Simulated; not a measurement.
# TaN+ (quartet): one geometry, many settings

Aim: run TaN+ (quartet) at one geometry under a spread of methods and options, and see what each costs and gives.

Method: the settings change from run to run; program: unnamed code, Gaussian basis.

12 further runs of the same task are left out: 5 for a known fault of the program, 3 that didn't finish, 4 set aside as unsound or not needed. Runs told in other sessions of the task aren't counted.

## Step 1: The geometry

The geometry is a PBE0/def2-TZVP stationary point (not a proven minimum) of the parent state, kept for this charge and spin. No spin-orbit coupling is included. Elements past krypton take def2 core potentials.

2 atoms, charge 1, spin multiplicity 4.

Atoms are counted from 1 here; the program's logs count them from 0.

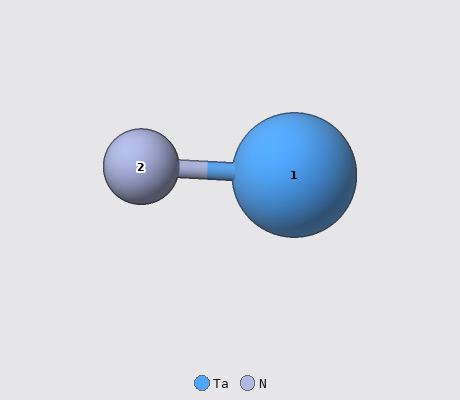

The geometry (tantalum blue, nitrogen light blue); atoms are numbered from 1 in the order of the file.

## Step 2: MP2 on UHF/def2-SVP

Input file in.yaml:

```yaml
crystal:
  periodic: [false, false, false]
  atoms:
    - {symbol: Ta, position_ang: [0.000000, 0.000000, 0.000000]}
    - {symbol: N, position_ang: [0.000000, 0.000000, 1.646000]}
basis:
  gaussian: {orbitals: def2-SVP}
total_charge: 1
magnetization: {spin_polarized: true, initial_magnetization: 3}
correlation: {method: mp2, electrons: outside_noble_gas}
```

Started as:

```sh
dft run in.yaml --threads 1 --pin off --events-out ev --progress --plain --max-ram 2393MiB
```

The program printed:

```text
Functional definition: HF
  name "HF"
  cite "Fock, Z. Phys. 61, 126 (1930) doi:10.1007/BF01340294"
  parent pbe
  exchange = exact_x
  correlation = 0
457 factors; integrals over basis functions are off by at most 9.7e-4 eV
mean field evaluation 1: about -2994.4003 eV, gradient 4.5e1 eV
mean field evaluation 2: about -2994.4100 eV, gradient 4.5e1 eV
mean field evaluation 4: about -3003.7295 eV, gradient 3.4e0 eV
mean field evaluation 8: about -3003.8222 eV, gradient 2.5e-1 eV
mean field evaluation 16: about -3002.7585 eV, gradient 4.7e0 eV
mean field evaluation 32: about -3003.2841 eV, gradient 9.4e-4 eV
mean field evaluation 64: about -3003.8193 eV, gradient 3.4e-1 eV
mean field evaluation 96: about -3003.7968 eV, gradient 2.2e0 eV
mean field evaluation 128: about -3003.2554 eV, gradient 2.1e0 eV
mean field evaluation 160: about -3003.8310 eV, gradient 1.1e-1 eV
mean field evaluation 192: about -3003.8222 eV, gradient 2.5e-1 eV
mean field -3003.83120749 eV, -110.3887608053 hartree, gradient 2.4e-6 eV, S^2 3.762138; 17 other end points of the search recorded, 0 dependent functions left out
5 core orbitals not correlated: weight in the atoms' cores, before any rotation towards them, 0.974 or more for the frozen orbitals, at most 0.018 for the correlated occupied ones
reference -3003.83120749 eV, -110.3887608053 hartree; 6, 3 occupied and 35, 38 virtual orbitals, 457 factors
second order -6.10593184 eV of doubles, -0.00000000 eV of singles
Total energy: -3009.93713933 eV, -110.6131496619 hartree
```

Run time: 1.9 s. Hardware: 1 thread of Arm Neoverse V1, shared host.

From the report: ⟨S²⟩ of the determinant 3.762 (pure quartet: 3.75).

## Step 3: NEVPT2(3,9)/def2-SVP

Input file in.yaml:

```yaml
crystal:
  periodic: [false, false, false]
  atoms:
    - {symbol: Ta, position_ang: [0.000000, 0.000000, 0.000000]}
    - {symbol: N, position_ang: [0.000000, 0.000000, 1.646000]}
basis:
  gaussian: {orbitals: def2-SVP}
total_charge: 1
magnetization: {spin_polarized: false, initial_magnetization: 3}
correlation: {method: sc_nevpt2, electrons: outside_noble_gas, active_space: {window: {electrons: 3, orbitals: 9}}}
```

Launched as before.

The program printed:

```text
Functional definition: HF
  name "HF"
  cite "Fock, Z. Phys. 61, 126 (1930) doi:10.1007/BF01340294"
  parent pbe
  exchange = exact_x
  correlation = 0
457 factors; integrals over basis functions are off by at most 9.7e-4 eV
mean field evaluation 1: about -2993.9108 eV, gradient 6.0e1 eV
mean field evaluation 2: about -2993.9199 eV, gradient 6.0e1 eV
mean field evaluation 4: about -3003.3875 eV, gradient 5.8e0 eV
mean field evaluation 8: about -3003.6310 eV, gradient 5.1e-1 eV
mean field evaluation 16: about -3003.6369 eV, gradient 2.5e-3 eV
mean field evaluation 32: about -3003.1417 eV, gradient 7.5e-1 eV
mean field evaluation 64: about -3003.1789 eV, gradient 8.0e-1 eV
mean field evaluation 96: about -3003.1440 eV, gradient 1.5e0 eV
mean field evaluation 128: about -3002.7934 eV, gradient 8.5e-1 eV
mean field evaluation 160: about -2998.3884 eV, gradient 1.4e0 eV
mean field -3003.63342812 eV, -110.3814925477 hartree, gradient 2.5e-6 eV, S^2 3.750000; 15 other end points of the search recorded, 0 dependent functions left out
reference -3003.63342812 eV, -110.3814925477 hartree; 11, 8 occupied and 35, 38 virtual orbitals, 457 factors
state -3003.73481696 eV, -110.3852185185 hartree
state -3003.73481696 eV, -110.3852185185 hartree; corrected -3009.99343637 eV, -110.6152185398 hartree
state -3003.73290241 eV, -110.3851481603 hartree
state -3003.73290241 eV, -110.3851481603 hartree; corrected -3009.93633464 eV, -110.6131200899 hartree
state -3003.73481696 eV, -110.3852185185 hartree; corrected -3009.99343637 eV, -110.6152185398 hartree
state -3003.73372292 eV, -110.3851783136 hartree
state -3003.73372292 eV, -110.3851783136 hartree; corrected -3009.70784255 eV, -110.6047231604 hartree
state -3003.73481696 eV, -110.3852185185 hartree; corrected -3009.99343637 eV, -110.6152185398 hartree
Total energy: -3009.99343637 eV, -110.6152185398 hartree
```

Wall time 11 s (1 thread of Arm Neoverse V1, shared host).

From the report: 38 determinants; active occupations 1.00, 1.00, 1.00, 0.00, 0.00, 0.00, 0.00, 0.00, 0.00.

## Step 4: CCSDT on ROHF/def2-SVP

Changes to in.yaml since step 3:

```diff
@@ -9,2 +9,3 @@
 magnetization: {spin_polarized: false, initial_magnetization: 3}
-correlation: {method: sc_nevpt2, electrons: outside_noble_gas, active_space: {window: {electrons: 3, orbitals: 9}}}
+correlation: {method: ccsdt, electrons: outside_noble_gas}
+accuracy: high
```

The command is unchanged.

The program printed:

```text
Functional definition: HF
  name "HF"
  cite "Fock, Z. Phys. 61, 126 (1930) doi:10.1007/BF01340294"
  parent pbe
  exchange = exact_x
  correlation = 0
911 factors; integrals over basis functions are off by at most 3.1e-9 eV
mean field evaluation 1: about -2993.8051 eV, gradient 6.0e1 eV
mean field evaluation 2: about -2993.9672 eV, gradient 5.9e1 eV
mean field evaluation 4: about -3003.3643 eV, gradient 5.6e0 eV
mean field evaluation 8: about -3003.6306 eV, gradient 6.9e-1 eV
mean field evaluation 16: about -3003.6335 eV, gradient 2.8e-8 eV
mean field evaluation 32: about -3002.4788 eV, gradient 1.1e1 eV
mean field evaluation 64: about -3003.1825 eV, gradient 1.8e-5 eV
mean field evaluation 96: about -3003.2096 eV, gradient 7.8e-1 eV
mean field evaluation 128: about -3001.8283 eV, gradient 1.6e1 eV
mean field evaluation 160: about -3002.7150 eV, gradient 6.3e-1 eV
mean field evaluation 192: about -2997.6652 eV, gradient 2.8e1 eV
mean field evaluation 224: about -2999.2407 eV, gradient 1.3e0 eV
mean field evaluation 256: about -2997.4749 eV, gradient 1.8e1 eV
mean field evaluation 288: about -3003.1825 eV, gradient 8.1e-4 eV
mean field evaluation 320: about -3002.7210 eV, gradient 8.6e-4 eV
mean field evaluation 352: about -2999.6955 eV, gradient 4.5e-4 eV
mean field evaluation 384: about -3000.5771 eV, gradient 5.5e-1 eV
mean field evaluation 416: about -3000.8849 eV, gradient 1.5e-1 eV
mean field evaluation 448: about -3000.9371 eV, gradient 2.0e-4 eV
mean field evaluation 480: about -3000.8839 eV, gradient 8.7e-1 eV
mean field evaluation 512: about -2999.7976 eV, gradient 1.7e0 eV
mean field evaluation 544: about -2999.9896 eV, gradient 2.0e-3 eV
mean field evaluation 576: about -3000.9371 eV, gradient 2.4e-4 eV
mean field evaluation 608: about -2997.6259 eV, gradient 2.6e1 eV
mean field evaluation 640: about -2999.7674 eV, gradient 4.5e0 eV
mean field evaluation 672: about -2999.2293 eV, gradient 1.1e1 eV
mean field evaluation 704: about -2999.6949 eV, gradient 1.9e-1 eV
mean field evaluation 736: about -2999.6849 eV, gradient 1.5e-1 eV
mean field evaluation 768: about -2999.8089 eV, gradient 6.6e-2 eV
mean field evaluation 800: about -2999.2634 eV, gradient 1.8e-4 eV
mean field evaluation 832: about -2998.6110 eV, gradient 7.1e-4 eV
mean field evaluation 864: about -2998.3564 eV, gradient 1.4e0 eV
mean field evaluation 896: about -2998.0150 eV, gradient 4.3e-1 eV
mean field evaluation 928: about -2997.8799 eV, gradient 6.8e-3 eV
mean field evaluation 960: about -2997.6017 eV, gradient 5.9e0 eV
mean field evaluation 992: about -3003.6335 eV, gradient 1.3e-2 eV
mean field evaluation 1024: about -3003.1450 eV, gradient 5.7e-3 eV
mean field evaluation 1056: about -3003.1450 eV, gradient 9.3e-3 eV
mean field evaluation 1088: about -3002.9732 eV, gradient 1.1e0 eV
mean field evaluation 1120: about -3000.9013 eV, gradient 2.1e-1 eV
mean field evaluation 1152: about -3000.9160 eV, gradient 1.3e-1 eV
mean field evaluation 1184: about -3000.3220 eV, gradient 4.9e0 eV
mean field evaluation 1216: about -3000.4616 eV, gradient 3.9e-1 eV
mean field evaluation 1248: about -3000.5664 eV, gradient 3.0e-1 eV
mean field evaluation 1280: about -3000.8896 eV, gradient 9.3e-2 eV
mean field evaluation 1312: about -3002.0327 eV, gradient 7.8e0 eV
mean field evaluation 1344: about -2996.9482 eV, gradient 1.6e1 eV
mean field -3003.63352452 eV, -110.3814960902 hartree, gradient 5.1e-8 eV, S^2 3.750000; 21 other end points of the search recorded, 0 dependent functions left out
mean field evaluation 1376: about -3003.8254 eV, gradient 1.7e-1 eV
mean field evaluation 1408: about -3003.7985 eV, gradient 2.0e0 eV
mean field evaluation 1440: about -3003.3210 eV, gradient 1.3e-2 eV
mean field evaluation 1472: about -3003.8182 eV, gradient 3.8e-1 eV
mean field evaluation 1504: about -3000.4792 eV, gradient 1.5e0 eV
determinant -3003.63352452 eV, -110.3814960902 hartree, with singles and doubles -3009.88839720 eV, -110.6113584213 hartree
determinant -3003.18246748 eV, -110.3649200497 hartree, with singles and doubles -3009.25071558 eV, -110.5879240540 hartree
determinant -3003.14504604 eV, -110.3635448370 hartree, with singles and doubles -3009.22245332 eV, -110.5868854353 hartree
determinant -3002.72103720 eV, -110.3479627998 hartree, with singles and doubles -3008.95587115 eV, -110.5770887211 hartree
determinant -3002.29805517 eV, -110.3324184968 hartree, with singles and doubles -3008.38604457 eV, -110.5561479806 hartree
determinant -3000.93711201 eV, -110.2824047583 hartree, with singles and doubles -3006.97253784 eV, -110.5042025663 hartree
determinant -3000.88927616 eV, -110.2806468232 hartree, with singles and doubles -3006.88335053 eV, -110.5009249931 hartree
determinant -3000.80515772 eV, -110.2775555273 hartree, with singles and doubles -3006.89438349 eV, -110.5013304472 hartree
determinant -3000.62914509 eV, -110.2710871826 hartree, with singles and doubles -3006.57551932 eV, -110.4896124050 hartree
determinant -3000.55314595 eV, -110.2682942657 hartree, with singles and doubles -3006.45120840 eV, -110.4850440629 hartree
5 core orbitals not correlated: weight in the atoms' cores, before any rotation towards them, 0.975 or more for the frozen orbitals, at most 0.018 for the correlated occupied ones
reference -3003.63352452 eV, -110.3814960902 hartree; 6, 3 occupied and 35, 38 virtual orbitals, 911 factors
second order -6.20673588 eV of doubles, -0.07628837 eV of singles
cycle   1  -5.79011712 eV  change    4.9e-1 eV  update   1.6e-1
cycle   2  -6.31275883 eV  change   -5.2e-1 eV  update   1.2e-1
cycle   3  -6.58736697 eV  change   -2.7e-1 eV  update   2.9e-2
cycle   4  -6.61545330 eV  change   -2.8e-2 eV  update   1.4e-2
cycle   5  -6.60864577 eV  change    6.8e-3 eV  update   8.8e-3
cycle   6  -6.61306297 eV  change   -4.4e-3 eV  update   6.3e-3
cycle   7  -6.62960309 eV  change   -1.7e-2 eV  update   3.4e-3
cycle   8  -6.63035884 eV  change   -7.6e-4 eV  update   1.6e-3
cycle   9  -6.62907881 eV  change    1.3e-3 eV  update   1.1e-3
cycle  10  -6.62924213 eV  change   -1.6e-4 eV  update   6.3e-4
cycle  11  -6.62959421 eV  change   -3.5e-4 eV  update   4.3e-4
cycle  12  -6.62947983 eV  change    1.1e-4 eV  update   3.0e-4
cycle  13  -6.62975078 eV  change   -2.7e-4 eV  update   1.5e-4
cycle  14  -6.62981395 eV  change   -6.3e-5 eV  update   8.0e-5
cycle  15  -6.62976488 eV  change    4.9e-5 eV  update   4.4e-5
cycle  16  -6.62977150 eV  change   -6.6e-6 eV  update   2.9e-5
cycle  17  -6.62977771 eV  change   -6.2e-6 eV  update   1.6e-5
cycle  18  -6.62978286 eV  change   -5.2e-6 eV  update   1.0e-5
cycle  19  -6.62979308 eV  change   -1.0e-5 eV  update   6.4e-6
cycle  20  -6.62979904 eV  change   -6.0e-6 eV  update   3.6e-6
cycle  21  -6.62980067 eV  change   -1.6e-6 eV  update   2.1e-6
cycle  22  -6.62980301 eV  change   -2.3e-6 eV  update   1.2e-6
cycle  23  -6.62980341 eV  change   -3.9e-7 eV  update   8.4e-7
cycle  24  -6.62980357 eV  change   -1.6e-7 eV  update   5.2e-7
cycle  25  -6.62980307 eV  change    5.0e-7 eV  update   3.0e-7
cycle  26  -6.62980317 eV  change   -1.0e-7 eV  update   1.9e-7
cycle  27  -6.62980312 eV  change    5.1e-8 eV  update   1.2e-7
cycle  28  -6.62980316 eV  change   -3.8e-8 eV  update   8.8e-8
cycle  29  -6.62980319 eV  change   -3.2e-8 eV  update   6.3e-8
cycle  30  -6.62980324 eV  change   -4.5e-8 eV  update   4.6e-8
cycle  31  -6.62980323 eV  change    3.5e-9 eV  update   3.0e-8
cycle  32  -6.62980326 eV  change   -2.2e-8 eV  update   2.1e-8
cycle  33  -6.62980326 eV  change   -4.7e-9 eV  update   9.2e-9
cycle  34  -6.62980326 eV  change   -3.8e-9 eV  update   5.4e-9
cycle  35  -6.62980326 eV  change  -1.3e-10 eV  update   2.7e-9
cycle  36  -6.62980327 eV  change   -2.2e-9 eV  update   1.4e-9
cycle  37  -6.62980327 eV  change   -1.2e-9 eV  update  8.3e-10
cycle  38  -6.62980327 eV  change  -5.9e-10 eV  update  5.5e-10
cycle  39  -6.62980327 eV  change  -6.6e-10 eV  update  2.9e-10
Total energy: -3010.26332779 eV, -110.6251368664 hartree
```

Run time: 33 s. Hardware: 1 thread of Arm Neoverse V1, shared host; peak memory 0.25 GiB.

From the report: correlation -6.6298 eV; T1 0.028; largest double amplitude 0.08.

## Step 5: All runs side by side

```csv
level,correlated,functions,energy (eV),time
MP2 on UHF/def2-SVP,outside noble gas,46,-3009.9371,1.9 s
"NEVPT2(3,9)/def2-SVP",outside noble gas,46,-3009.9934,11 s
CCSDT on ROHF/def2-SVP,outside noble gas,46,-3010.2633,33 s
```

## Step 6: Results

| quantity | value |
| --- | --- |
| runs | 3 |
| quickest | MP2 on UHF/def2-SVP, 1.9 s |
| slowest | CCSDT on ROHF/def2-SVP, 33 s |

In words: Total energies in different bases, with other cores or another treatment of relativity can't be set against each other. CCSDT on ROHF/def2-SVP took 18 times as long as MP2 on UHF/def2-SVP; the jobs differ in more than the method.
